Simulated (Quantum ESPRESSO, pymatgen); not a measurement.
# Lattice constants of SnPt: measured and computed

SnPt (space group P6₃/mmc, No. 194); a = 4.108 Å and c = 5.450 Å, as measured (Journal of Alloys Compd. 215, 175 (1994)). The cell and the atoms were relaxed at zero pressure with six functionals in Quantum ESPRESSO.

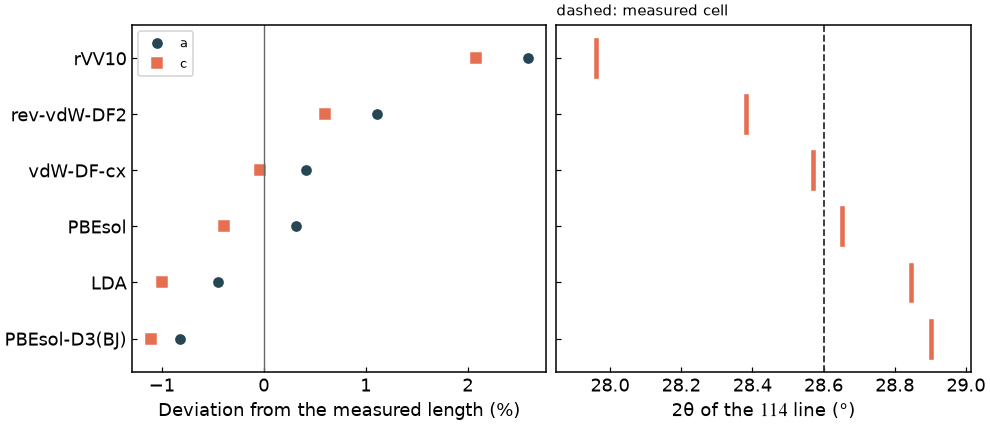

PBEsol comes closest to the measured volume (+0.2 %); PBEsol-D3(BJ) gives the smallest cell (−2.7 %) and rVV10 the largest (+7.4 %). The dispersion correction in PBEsol-D3(BJ) makes the cell's volume 3.0 % smaller than with PBEsol alone. In a powder pattern that matters: with Ag Kα radiation (0.5609 Å) the (114) line stands at 28.60° for the measured cell and between 27.96° and 28.90° for the computed ones. The computed cells leave out thermal expansion and zero-point motion, which usually make a real cell slightly larger; the temperature of the measurement isn't recorded.

```
   functional  a (Å)  c (Å)  volume (%)
     measured  4.108  5.450            
PBEsol-D3(BJ)  4.074  5.390        −2.7
          LDA  4.089  5.396        −1.9
       PBEsol  4.121  5.429        +0.2
    vdW-DF-cx  4.125  5.448        +0.8
  rev-vdW-DF2  4.154  5.483        +2.8
        rVV10  4.214  5.563        +7.4
```

Measured cost of the runs behind these results (SnPt), on shared hosts:

| program | run | level | atoms | k-mesh | cutoff | hardware | wall time |
| --- | --- | --- | --- | --- | --- | --- | --- |
| pymatgen | X-ray powder pattern | – | – | – | – | 4 threads of Arm Neoverse V1 | 2.7 s |
| Quantum ESPRESSO's pw.x | cell relaxation | PBEsol | 4 | 9×9×6 | 544.2 eV | 4 MPI ranks of Intel Xeon at 2.70GHz | 1.8 min |
| Quantum ESPRESSO's pw.x | cell relaxation | LDA | 4 | 9×9×6 | 544.2 eV | 4 MPI ranks of Intel Xeon at 2.70GHz | 1.9 min |
| Quantum ESPRESSO's pw.x | cell relaxation | PBEsol-D3(BJ) | 4 | 9×9×6 | 544.2 eV | 4 MPI ranks of Intel Xeon at 2.70GHz | 2 min |
| Quantum ESPRESSO's pw.x | cell relaxation | vdW-DF-cx | 4 | 9×9×6 | 544.2 eV | 4 MPI ranks of Intel Xeon at 2.70GHz | 3 min |
| Quantum ESPRESSO's pw.x | cell relaxation | rVV10 | 4 | 9×9×6 | 544.2 eV | 4 MPI ranks of Intel Xeon at 2.70GHz | 3 min |
| Quantum ESPRESSO's pw.x | cell relaxation | rev-vdW-DF2 | 4 | 9×9×6 | 544.2 eV | 4 MPI ranks of Intel Xeon at 2.70GHz | 2.7 min |

[This study's Quantum ESPRESSO runs used version 7.5.]
